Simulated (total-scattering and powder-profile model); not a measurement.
# Ripples and resolution in the pair distribution function of ZnS

ZnS in the trigonal space group R3m, with a = 3.830 Å and c = 46.880 Å. G(r) was computed from the structure for neutrons, with the data cut at Q = 12 and 25 Å⁻¹.

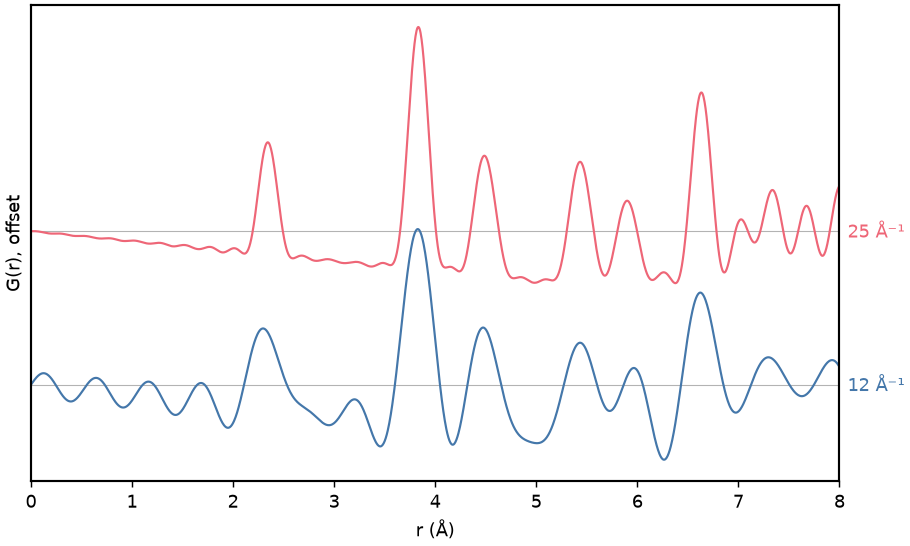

Two distances can be told apart only if they differ by about π/Q_max, which is 0.26 Å at 12 Å⁻¹ and 0.13 Å at 25 Å⁻¹. Thermal motion sets another limit: the pairs at the first distance alone give a peak about 0.19 Å wide, however far the data go. The cut also leaves ripples around every peak, with a period of about 2π/Q_max, 0.52 Å in the lowest curve. They are no distances, though they look like small peaks. This is not the usual form of ZnS, which has the space group F4̄3m.
